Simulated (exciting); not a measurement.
# The Ga K edge of GaN, electron and core hole interacting

GaN (space group F4̄3m, No. 216); a = 4.507 Å. The absorbing Ga atom has four N at 1.95 Å as nearest neighbours. The all-electron program exciting solved the Bethe–Salpeter equation for the Ga K edge on LDA bands, with 11 empty bands on 6 × 6 × 6 k-points and a Lorentzian half width of 0.91 eV. One curve leaves out the interaction between the excited electron and the core hole.

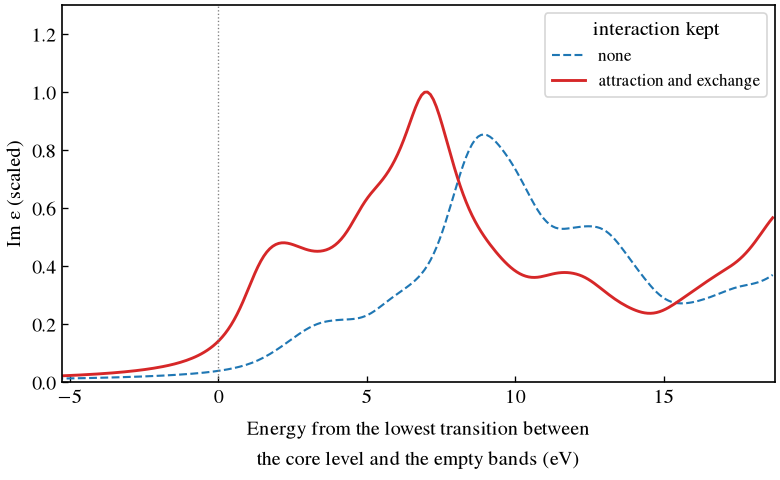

In the range drawn the curve without any interaction is highest at 8.9 eV, the one with the full interaction at 7.0 eV. Of the absorption drawn, the part below 3 eV rises from 5 to 15 %: the attraction between the electron and the hole moves weight down. The first bright line lies 1.3 eV above the plot's zero. On 216 k-points such energies aren't converged. Leaving out the exchange part of the interaction changes the curve by at most 1 % of its height. Absolute edge energies aren't given, since Kohn–Sham levels miss them by far. The cell comes from a calculation, not from diffraction.

Wall times in the study that this comes from, which may hold more runs than are used here (exciting, LDA, LAPW, GaN, 2 atoms, k-mesh 6×6×6), on shared hosts:

| run | empty bands | hardware | runs | wall time |
| --- | --- | --- | --- | --- |
| SCF | – | 2 MPI ranks of Arm Neoverse V1 | 2 | 16 to 18 s each |
| core-level BSE | 11 | 2 MPI ranks of Arm Neoverse V1 | 1 | 26 min |
| independent-particle core spectrum, from stored matrix elements | 11 | 2 threads of Arm Neoverse V1 | 1 | 1.5 s |
| core-level BSE without exchange, from stored matrix elements | 11 | 2 threads of Arm Neoverse V1 | 1 | 87 s |

Each time is that of one step. Some steps read the files of earlier runs, which need not all be listed here.
